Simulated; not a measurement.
# Resistivity of Nb from phonon scattering

Nb (space group Im3̄m, No. 229), a = 3.309 Å. Computed with PBE: phonons by linear response on 6 × 6 × 6 wavevectors and couplings interpolated to a 32 × 32 × 32 mesh, at the computed lattice constants.

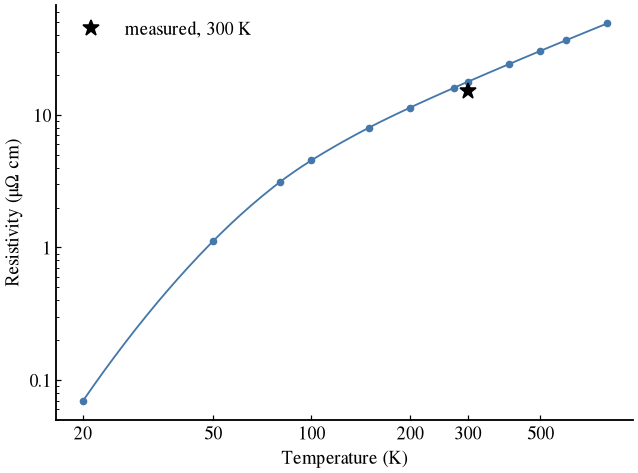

At 300 K scattering by phonons gives 17.8 μΩ cm. The measured resistivity of Nb is 15.2 μΩ cm, so the calculation is 17 % too high. Above room temperature the resistivity rises as T to the power 1.03, in proportion to T, as the number of phonons does. Between 20 and 50 K the resistivity rises as T to the power 3.0: fewer phonons are excited, and those that are scatter electrons through small angles. Impurities, defects and surfaces, which add to the resistivity of a real sample, are left out.

Measured cost: 17 min on 8 threads of Arm Neoverse V1, shared host (DFPT phonons and electron-phonon coupling, PBE, Nb, 1 atom, k-mesh 24×24×24, cutoff 420 eV, q-mesh 6×6×6, dense mesh 32×32×32).
